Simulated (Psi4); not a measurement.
**CH2N2 (cyanamide) at wB97X-V/def2-TZVP**

Aim: the energy change on altering one bond length of CH2N2 (cyanamide) at wB97X-V/def2-TZVP, from 2 runs. 

Program for the calculation: Psi4 1.11.

**Experimental background.**

From NIST CCCBDB, for the gas: dipole moment 4.32 D.

How close the calculation comes is told below.

## 1. The structure to begin with

The species is CH2N2 (5 atoms), meant as a singlet with charge 0. As SMILES, `N#CN`. The shape is that of a PBE0-D4/def2-TZVP optimisation.

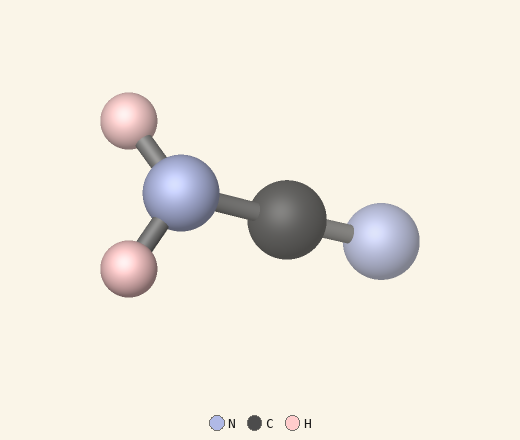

Viewed from a chosen angle; nitrogen light blue, carbon dark grey, hydrogen pink.

## 2. The energy at wB97X-V/def2-TZVP

Contents of input.inp:

```
memory 2200 MB

molecule molecule1 {
  0 1
  N      0.447810    -1.270520     1.345510
  C      0.216740    -0.523780     0.496350
  N     -0.007960     0.313840    -0.518670
  H     -0.900000     0.205110    -0.976640
  H      0.243420     1.275350    -0.346570
  units angstrom
  symmetry c1
  no_reorient
  no_com
}

set {
  basis                def2-TZVP
  reference            rks
  puream               true
  e_convergence        1e-09
  d_convergence        1e-08
  scf_type             pk
  dft_radial_points    99
  dft_spherical_points 590
}

result, w = energy("wb97x-v", return_wfn=True)
print_variables()
```

On the command line:

```console
psi4 -n 1 input.inp input.out
```

input.out:

```text
[...]
  Running in c1 symmetry.
[...]
  Nuclear repulsion =   59.596520300164052
[...]
  Multiplicity = 1
[...]
  Nalpha       = 11
  Nbeta        = 11
[...]
    Number of basis functions: 105
[...]
   @RKS iter   1:  -148.61168217266021   -5.89324e-01   6.33504e-03 DIIS/ADIIS
[...]
   @RKS iter  11:  -148.79650404106431   -3.68630e-11   9.47546e-09 DIIS
[...]
    Orbital Energies [Eh]
    ---------------------
    Doubly Occupied:
       1A    -14.473402     2A    -14.397152     3A    -10.331538
       4A     -1.107176     5A     -1.016247     6A     -0.722522
       7A     -0.682703     8A     -0.526287     9A     -0.474570
      10A     -0.442629    11A     -0.383092
[...]
  @RKS Final Energy:  -148.79650404106431
   => Energetics <=
    Nuclear Repulsion Energy =             59.5965203001640518
    One-Electron Energy =                -318.3707685159975540
    Two-Electron Energy =                 123.8212816159159502
    DFT Exchange-Correlation Energy =     -13.9334040128153962
    Empirical Dispersion Energy =           0.0000000000000000
    VV10 Nonlocal Energy =                  0.0898665716686355
    Total Energy =                       -148.7965040410643098
[...]
 Multipole Moments:
 ------------------------------------------------------------------------------------
     Multipole            Electronic (a.u.)      Nuclear  (a.u.)        Total (a.u.)
 ------------------------------------------------------------------------------------
 L = 1.  Multiply by 2.5417464519 to convert [e a0] to [Debye]
 Dipole X            :         -7.6826823            7.0350913           -0.6475910
 Dipole Y            :         17.1262589          -15.7961829            1.3300761
 Dipole Z            :        -15.1489024           14.0647969           -1.0841055
 Magnitude           :                                                    1.8340559
[...]
```

It took 84 s on 1 thread of Intel Xeon Platinum 8259CL at 2.50GHz (Skylake/Cascade Lake), shared host; peak memory 0.94 GiB.

## 3. The distorted shape, same level

Contents of input.json:

```json
{
 "schema_name": "qcschema_input",
 "schema_version": 1,
 "molecule": {
  "schema_name": "qcschema_molecule",
  "schema_version": 2,
  "symbols": ["N", "C", "N", "H", "H"],
  "geometry": [0.97363603, -2.87583624, 3.11812558, 0.53697702, -1.46470215, 1.51344575, -0.01504222, 0.59307165, -0.98014425, -1.70075351, 0.38760173, -1.84558212, 0.45999713, 2.41006221, -0.65492238],
  "molecular_charge": 0,
  "molecular_multiplicity": 1,
  "fix_symmetry": "c1",
  "fix_com": true,
  "fix_orientation": true
 },
 "driver": "energy",
 "model": {
  "method": "wb97x-v",
  "basis": "def2-TZVP"
 },
 "keywords": {
  "puream": true,
  "e_convergence": 1e-09,
  "d_convergence": 1e-08,
  "scf_type": "pk",
  "dft_radial_points": 99,
  "dft_spherical_points": 590
 }
}
```

On the command line:

```console
psi4 --qcschema input.json -n 1 --memory 2200MB
```

stdout:

```text
[...]
  Running in c1 symmetry.
[...]
  Nuclear repulsion =   53.547370583128810
[...]
  Multiplicity = 1
[...]
  Nalpha       = 11
  Nbeta        = 11
[...]
    Number of basis functions: 105
[...]
   @RKS iter   1:  -148.54157414387902   -9.80832e-01   6.44161e-03 DIIS/ADIIS
[...]
   @RKS iter  12:  -148.72597127849571   -2.46416e-11   4.30546e-09 DIIS
[...]
    Orbital Energies [Eh]
    ---------------------
    Doubly Occupied:
       1A    -14.487515     2A    -14.426658     3A    -10.363738
       4A     -1.056490     5A     -1.014653     6A     -0.650152
       7A     -0.642436     8A     -0.495197     9A     -0.483396
      10A     -0.466660    11A     -0.406081
[...]
  @RKS Final Energy:  -148.72597127849571
   => Energetics <=
    Nuclear Repulsion Energy =             53.5473705831288100
    One-Electron Energy =                -306.3409642351119828
    Two-Electron Energy =                 117.7805484127010658
    DFT Exchange-Correlation Energy =     -13.8032577183244349
    Empirical Dispersion Energy =           0.0000000000000000
    VV10 Nonlocal Energy =                  0.0903316791108102
    Total Energy =                       -148.7259712784957344
[...]
 Multipole Moments:
 ------------------------------------------------------------------------------------
     Multipole            Electronic (a.u.)      Nuclear  (a.u.)        Total (a.u.)
 ------------------------------------------------------------------------------------
 L = 1.  Multiply by 2.5417464519 to convert [e a0] to [Debye]
 Dipole X            :         -9.3037285            8.6912624           -0.6124661
 Dipole Y            :         23.1622101          -21.9699011            1.1923090
 Dipole Z            :        -22.4598665           21.5460393           -0.9138272
 Magnitude           :                                                    1.6222810
[...]
```

The result, in JSON:

```text
{
 "driver": "energy",
 "model": {
  "method": "wb97x-v",
  "basis": "def2-TZVP"
 },
 "success": true,
 "return_result": -148.7259712784957,
 "properties": {
  "calcinfo_nbasis": 105,
  "calcinfo_nmo": 105,
  "calcinfo_nalpha": 11,
  "calcinfo_nbeta": 11,
  "calcinfo_natom": 5,
  "nuclear_repulsion_energy": 53.54737058312881,
  "return_energy": -148.7259712784957,
  "scf_one_electron_energy": -306.340964235112,
  "scf_two_electron_energy": 117.78054841270107,
  "scf_vv10_energy": 0.09033167911081019,
  "scf_xc_energy": -13.803257718324435,
  "scf_dipole_moment": [-0.6124661093917787, 1.1923090057103742, -0.9138271936162639],
  "scf_total_energy": -148.7259712784957,
  "scf_iterations": 12
 }
}
```

It took 94 s on 1 thread of Intel Xeon Platinum 8259CL at 2.50GHz (Skylake/Cascade Lake), shared host; peak memory 0.93 GiB.

## 4. What came out

Level: wB97X-V/def2-TZVP.

```
                                                         quantity          value
                                        first shape: total energy  -148.79650 Eh
                                       first shape: dipole moment         4.66 D
                                         first shape: HOMO energy      -10.42 eV
                                         first shape: LUMO energy        2.08 eV
                                       first shape: HOMO–LUMO gap       12.50 eV
                                    distorted shape: total energy  -148.72597 Eh
                                   distorted shape: dipole moment         4.12 D
                                     distorted shape: HOMO energy      -11.05 eV
                                     distorted shape: LUMO energy        0.75 eV
                                   distorted shape: HOMO–LUMO gap       11.80 eV
energy change with the C2–N3 bond stretched from 1.335 to 1.736 Å       1.919 eV
```

With the C2–N3 bond stretched from 1.335 to 1.736 Å the energy rises by 1.92 eV (44 kcal/mol). The first shape isn't relaxed at this level, so the change isn't measured from a minimum. Experiment gives 4.32 D for the dipole moment (NIST CCCBDB), so the computed value is 0.34 D (8 %) too high.
